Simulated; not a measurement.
Geometry relaxation, with input and output: C$_{2}$H$_{4}$Si$_{2}$

The run: geometry relaxation of C$_{2}$H$_{4}$Si$_{2}$. Method and program: RKS PBE0-D4/def2-TZVP.

Figures and captions count atoms from 1; the log counts them from 0 in places.

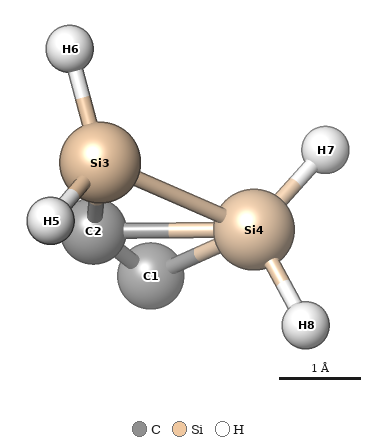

The input geometry (ball-and-stick view, seen at a tilt; atoms are numbered from 1 in the order of the input).

Input:
```yaml
crystal:
  periodic: [false, false, false]
  atoms:
    - {symbol: C, position_ang: [0.898290, -1.715670, 0.116520]}
    - {symbol: C, position_ang: [1.117370, -0.476330, 0.372880]}
    - {symbol: Si, position_ang: [0.368510, 1.211510, 0.312570]}
    - {symbol: Si, position_ang: [-0.745270, -0.777980, -0.401170]}
    - {symbol: H, position_ang: [0.993900, 2.140610, -0.620710]}
    - {symbol: H, position_ang: [0.120850, 1.827020, 1.610850]}
    - {symbol: H, position_ang: [-1.824570, -1.261260, 0.439520]}
    - {symbol: H, position_ang: [-0.929070, -0.947890, -1.830460]}
basis:
  gaussian: {orbitals: def2-TZVP}
hamiltonian: {xc: pbe0, dispersion: d4}
relax: {f_tol: 0.005, max_steps: 200}
```

Hardware: 2 threads of Arm Neoverse V2, 23 GiB of memory available, shared host.

Run as:
```bash
dft run in.yaml --threads 2 --pin off --events-out ev --progress --plain --max-ram 4352MiB
```

What the program printed:
```
Functional definition: PBE0
  name "PBE0"
  cite "Adamo & Barone, J. Chem. Phys. 110, 6158 (1999) doi:10.1063/1.478522"
  cite "Perdew, Burke & Ernzerhof, Phys. Rev. Lett. 77, 3865 (1996) doi:10.1103/PhysRevLett.77.3865"
  parent pbe
  parameter a = 0.25
  parameter kappa = 0.804
  parameter beta = 0.06672455060314922
  exchange = (1 - a)*pbe_x(kappa = kappa, mu = beta*pi^2/3) + a*exact_x
  correlation = pbe_c(beta = beta)
1072 factors; their error is unknown
mean field evaluation 1: about -17876.5193 eV, gradient 4.8e1 eV
mean field evaluation 2: about -17859.7771 eV, gradient 8.6e1 eV
mean field evaluation 4: about -17882.1051 eV, gradient 1.5e1 eV
mean field evaluation 8: about -17882.6409 eV, gradient 1.1e-1 eV
mean field evaluation 16: about -17882.7140 eV, gradient 9.2e-5 eV
mean field -17882.71404045 eV, -657.1776196477 hartree, gradient 2.2e-5 eV, S^2 0.000000; 0 other end points of the search recorded, 0 dependent functions left out
the calculation of the forces begins
reference -17882.71407404 eV, -657.1776208820 hartree; 22, 22 occupied and 138, 138 virtual orbitals, 1072 factors
relax step   1: F+E_penalty+E_count = -17882.88410779 eV  Δ(F+E_penalty+E_count) = +0.000e0 eV  max|allowed force component| = 1.375e0 eV/Å  Δτ_max = 0.0000 Å  (28 SCF iters, accepted)
these checks for a lower state are left out or cut short: starts, cluster_reference, orbital_swaps, neighbouring_geometries, increment
1072 factors; their error is unknown
mean field -17882.77518736 eV, -657.1798667551 hartree, gradient 9.0e-6 eV, S^2 0.000000; 0 other end points of the search recorded, 0 dependent functions left out
the calculation of the forces begins
reference -17882.77522088 eV, -657.1798679871 hartree; 22, 22 occupied and 138, 138 virtual orbitals, 1072 factors
relax step   2: F+E_penalty+E_count = -17882.94585556 eV  Δ(F+E_penalty+E_count) = -6.175e-2 eV  max|allowed force component| = 4.972e-1 eV/Å  Δτ_max = 0.0475 Å  (32 SCF iters, accepted)
these checks for a lower state are left out or cut short: starts, cluster_reference, orbital_swaps, neighbouring_geometries, increment
1072 factors; their error is unknown
mean field evaluation 32: about -17882.7819 eV, gradient 2.3e-5 eV
mean field -17882.78189095 eV, -657.1801131074 hartree, gradient 2.3e-5 eV, S^2 0.000000; 0 other end points of the search recorded, 0 dependent functions left out
the calculation of the forces begins
reference -17882.78192438 eV, -657.1801143359 hartree; 22, 22 occupied and 138, 138 virtual orbitals, 1072 factors
relax step   3: F+E_penalty+E_count = -17882.95265283 eV  Δ(F+E_penalty+E_count) = -6.797e-3 eV  max|allowed force component| = 8.591e-2 eV/Å  Δτ_max = 0.0101 Å  (33 SCF iters, accepted)
these checks for a lower state are left out or cut short: starts, cluster_reference, orbital_swaps, neighbouring_geometries, increment
1072 factors; their error is unknown
mean field -17882.78241659 eV, -657.1801324244 hartree, gradient 2.3e-5 eV, S^2 0.000000; 0 other end points of the search recorded, 0 dependent functions left out
the calculation of the forces begins
reference -17882.78245001 eV, -657.1801336527 hartree; 22, 22 occupied and 138, 138 virtual orbitals, 1072 factors
relax step   4: F+E_penalty+E_count = -17882.95321248 eV  Δ(F+E_penalty+E_count) = -5.597e-4 eV  max|allowed force component| = 4.936e-2 eV/Å  Δτ_max = 0.0044 Å  (34 SCF iters, accepted)
these checks for a lower state are left out or cut short: starts, cluster_reference, orbital_swaps, neighbouring_geometries, increment
1072 factors; their error is unknown
mean field -17882.78259701 eV, -657.1801390546 hartree, gradient 2.4e-5 eV, S^2 0.000000; 0 other end points of the search recorded, 0 dependent functions left out
the calculation of the forces begins
reference -17882.78263043 eV, -657.1801402829 hartree; 22, 22 occupied and 138, 138 virtual orbitals, 1072 factors
relax step   5: F+E_penalty+E_count = -17882.95338514 eV  Δ(F+E_penalty+E_count) = -1.727e-4 eV  max|allowed force component| = 1.889e-2 eV/Å  Δτ_max = 0.0043 Å  (33 SCF iters, accepted)
these checks for a lower state are left out or cut short: starts, cluster_reference, orbital_swaps, neighbouring_geometries, increment
1072 factors; their error is unknown
mean field -17882.78260640 eV, -657.1801393998 hartree, gradient 2.4e-5 eV, S^2 0.000000; 0 other end points of the search recorded, 0 dependent functions left out
the calculation of the forces begins
reference -17882.78263982 eV, -657.1801406280 hartree; 22, 22 occupied and 138, 138 virtual orbitals, 1072 factors
relax step   6: F+E_penalty+E_count = -17882.95339850 eV  Δ(F+E_penalty+E_count) = -1.335e-5 eV  max|allowed force component| = 7.966e-3 eV/Å  Δτ_max = 0.0019 Å  (34 SCF iters, accepted)
these checks for a lower state are left out or cut short: starts, cluster_reference, orbital_swaps, neighbouring_geometries, increment
1072 factors; their error is unknown
mean field -17882.78262063 eV, -657.1801399227 hartree, gradient 1.4e-5 eV, S^2 0.000000; 0 other end points of the search recorded, 0 dependent functions left out
the calculation of the forces begins
reference -17882.78265405 eV, -657.1801411510 hartree; 22, 22 occupied and 138, 138 virtual orbitals, 1072 factors
relax step   7: F+E_penalty+E_count = -17882.95340423 eV  Δ(F+E_penalty+E_count) = -5.732e-6 eV  max|allowed force component| = 1.525e-3 eV/Å  Δτ_max = 0.0006 Å  (23 SCF iters, accepted)
1072 factors; their error is unknown
mean field evaluation 64: about -17882.1976 eV, gradient 1.3e1 eV
```

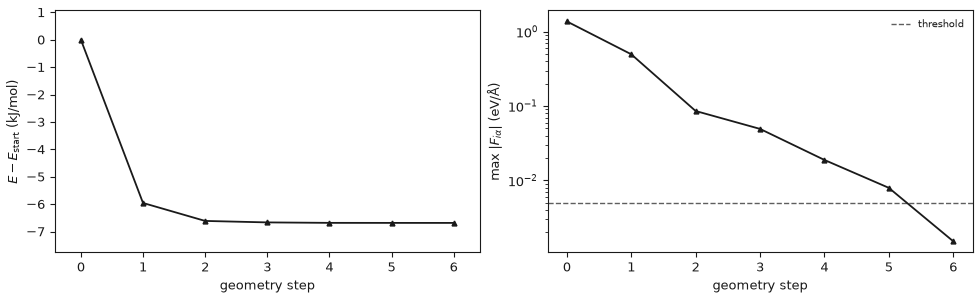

Progress of the relaxation, step by step (the first geometry is step 0 here and step 1 in the log).

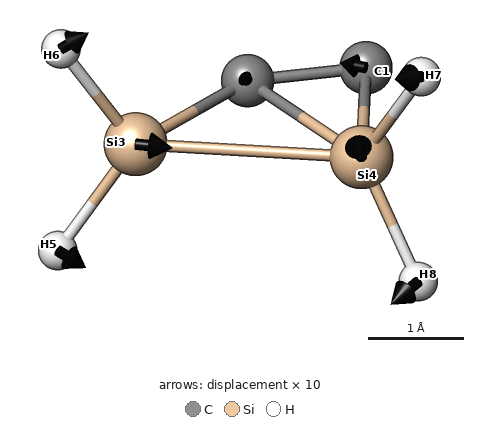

The starting structure with the displacements as black arrows, magnified 10 times (ball-and-stick view, seen at a tilt). The two geometries are laid on each other by the best rigid fit. After 6 geometry steps the energy has fallen by 6.69 kJ/mol. Largest force component: 1.4 eV/Å at the start, 0.0015 eV/Å at the end. Si4 moves most after the best rigid fit: 0.047 Å. Largest moves by element: Si 0.047 Å, H 0.044 Å, C 0.030 Å. Distances before and after: Si3–Si4 2.389 → 2.338 Å, C1–Si4 1.962 → 1.928 Å, C2–Si4 2.040 → 2.011 Å, Si4–H7 1.451 → 1.478 Å. Among the angles that change: C1–Si4–H7 108.1° → 111.2°. (Atoms are counted from 1 in the order of the input.)

```
mean field -17882.78262063 eV, -657.1801399227 hartree, gradient 1.4e-5 eV, S^2 0.000000; 1 other end points of the search recorded, 0 dependent functions left out
the calculation of the forces begins
reference -17882.78265405 eV, -657.1801411510 hartree; 22, 22 occupied and 138, 138 virtual orbitals, 1072 factors
Total energy: -17882.95343765 eV, -657.1864173325 hartree
Atom 0 at     0.919989    -1.697016     0.125998 Å, force    -0.000259    -0.000771    -0.000198 eV/Å
Atom 1 at     1.129458    -0.475289     0.378159 Å, force    -0.000100     0.001525     0.000186 eV/Å
Atom 2 at     0.345623     1.180665     0.300006 Å, force     0.000338     0.000249     0.000174 eV/Å
Atom 3 at    -0.703511    -0.792870    -0.386877 Å, force    -0.000566    -0.000236    -0.000287 eV/Å
Atom 4 at     0.992229     2.115592    -0.648585 Å, force     0.000041    -0.000385    -0.000125 eV/Å
Atom 5 at     0.099184     1.800028     1.622000 Å, force     0.000001    -0.000390     0.000033 eV/Å
Atom 6 at    -1.842157    -1.224783     0.450523 Å, force     0.000355     0.000023    -0.000076 eV/Å
Atom 7 at    -0.940805    -0.906317    -1.841223 Å, force     0.000190    -0.000016     0.000292 eV/Å
Dipole moment:    -0.309828     0.582359    -0.040927 e Å
```

Trajectory as extended XYZ (Å, eV, eV/Å), 7 frames, from step=1 to step=7:
```
8
Properties=species:S:1:pos:R:3:forces:R:3 step=1 energy=-17882.88411
C     0.8983   -1.7157    0.1165    0.0969   1.3749   0.2269
C     1.1174   -0.4763    0.3729   -0.4885  -0.9624  -0.3274
Si    0.3685    1.2115    0.3126   -0.2902  -1.0923  -0.2580
Si   -0.7453   -0.7780   -0.4012    1.1557   0.3410   0.4993
H     0.9939    2.1406   -0.6207    0.2076   0.2349  -0.2965
H     0.1208    1.8270    1.6108   -0.0708   0.1406   0.3984
H    -1.8246   -1.2613    0.4395   -0.4546  -0.0719   0.2594
H    -0.9291   -0.9479   -1.8305   -0.1560   0.0352  -0.5022
8
Properties=species:S:1:pos:R:3:forces:R:3 step=2 energy=-17882.94586
C     0.9296   -1.7071    0.1294   -0.1698   0.3397  -0.0207
C     1.1315   -0.4792    0.3778   -0.1721  -0.1435  -0.0869
Si    0.3497    1.1829    0.3015   -0.0495  -0.3026  -0.0591
Si   -0.7163   -0.7872   -0.3910    0.4972   0.0496   0.1990
H     0.9848    2.1144   -0.6474    0.0632   0.0790  -0.0745
H     0.0958    1.7979    1.6164   -0.0116   0.0544   0.1120
H    -1.8394   -1.2198    0.4540   -0.1107  -0.0500   0.0467
H    -0.9358   -0.9020   -1.8406   -0.0467  -0.0266  -0.1165
8
Properties=species:S:1:pos:R:3:forces:R:3 step=3 energy=-17882.95265
C     0.9239   -1.6996    0.1276   -0.0859   0.0242  -0.0310
C     1.1285   -0.4766    0.3772    0.0026   0.0360   0.0069
Si    0.3470    1.1804    0.3003    0.0123   0.0167   0.0074
Si   -0.7072   -0.7848   -0.3872    0.0718  -0.0841   0.0158
H     0.9918    2.1159   -0.6496   -0.0036  -0.0060   0.0067
H     0.0982    1.7993    1.6225    0.0024  -0.0033  -0.0087
H    -1.8420   -1.2263    0.4509    0.0022   0.0088  -0.0031
H    -0.9401   -0.9083   -1.8417   -0.0017   0.0077   0.0061
8
Properties=species:S:1:pos:R:3:forces:R:3 step=4 energy=-17882.95321
C     0.9212   -1.6987    0.1264   -0.0325   0.0082  -0.0119
C     1.1276   -0.4761    0.3771    0.0256   0.0117   0.0120
Si    0.3467    1.1802    0.3003    0.0004   0.0243   0.0038
Si   -0.7047   -0.7884   -0.3867    0.0055  -0.0494  -0.0048
H     0.9915    2.1156   -0.6494    0.0000  -0.0034   0.0036
H     0.0981    1.7993    1.6221    0.0028  -0.0021  -0.0035
H    -1.8411   -1.2251    0.4516    0.0014   0.0060  -0.0052
H    -0.9393   -0.9068   -1.8414   -0.0031   0.0046   0.0060
8
Properties=species:S:1:pos:R:3:forces:R:3 step=5 energy=-17882.95339
C     0.9205   -1.6975    0.1262   -0.0055   0.0019  -0.0019
C     1.1282   -0.4753    0.3776    0.0189  -0.0032   0.0070
Si    0.3460    1.1807    0.3001   -0.0048   0.0091  -0.0006
Si   -0.7033   -0.7925   -0.3868   -0.0124  -0.0071  -0.0057
H     0.9922    2.1156   -0.6488    0.0003  -0.0011   0.0006
H     0.0989    1.7999    1.6221    0.0008  -0.0008  -0.0005
H    -1.8419   -1.2246    0.4507    0.0021   0.0008  -0.0012
H    -0.9406   -0.9062   -1.8412    0.0007   0.0004   0.0024
8
Properties=species:S:1:pos:R:3:forces:R:3 step=6 energy=-17882.95340
C     0.9195   -1.6967    0.1259    0.0053  -0.0001   0.0019
C     1.1299   -0.4752    0.3784   -0.0080  -0.0008  -0.0032
Si    0.3454    1.1807    0.2999    0.0041  -0.0019   0.0012
Si   -0.7036   -0.7925   -0.3869    0.0015  -0.0021   0.0004
H     0.9922    2.1152   -0.6488    0.0001   0.0020   0.0000
H     0.0991    1.7996    1.6221   -0.0003   0.0019   0.0006
H    -1.8419   -1.2249    0.4506   -0.0015   0.0004  -0.0001
H    -0.9405   -0.9063   -1.8412   -0.0011   0.0004  -0.0007
8
Properties=species:S:1:pos:R:3:forces:R:3 step=7 energy=-17882.95340
C     0.9200   -1.6970    0.1260   -0.0003  -0.0008  -0.0002
C     1.1295   -0.4753    0.3782   -0.0001   0.0015   0.0002
Si    0.3456    1.1807    0.3000    0.0003   0.0002   0.0002
Si   -0.7035   -0.7929   -0.3869   -0.0006  -0.0002  -0.0003
H     0.9922    2.1156   -0.6486    0.0000  -0.0004  -0.0001
H     0.0992    1.8000    1.6220    0.0000  -0.0004   0.0000
H    -1.8422   -1.2248    0.4505    0.0004   0.0000  -0.0001
H    -0.9408   -0.9063   -1.8412    0.0002   0.0000   0.0003
```

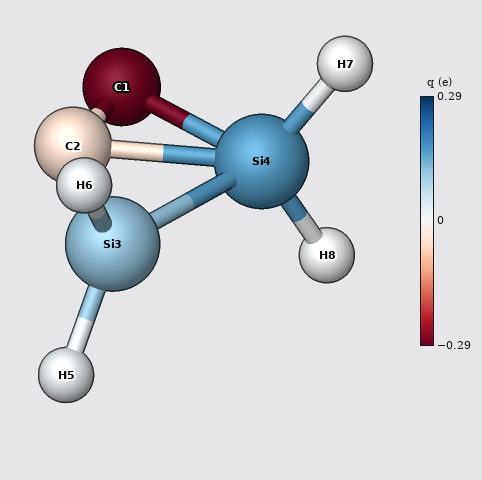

Mulliken charges, as the colour of each atom (ball-and-stick view, seen at a tilt; atoms are numbered from 1 in the order of the input). By element: C −0.28 to −0.04, Si +0.11 to +0.16 and H +0.01 to +0.02 e.

Results in brief:

| quantity | value |
| --- | --- |
| outcome | converged |
| total energy | −17882.9534 eV |
| mean-field energy | −17882.7827 eV |
| dispersion energy | −0.1708 eV |
| SCF solution under orbital rotations | stable |
| largest force (length of the vector) at the end | 0.002 eV/Å |
| dipole moment | 3.17 D |
| wall time | 28 s (CPU time 53 s) |
| peak memory | 0.34 GiB |
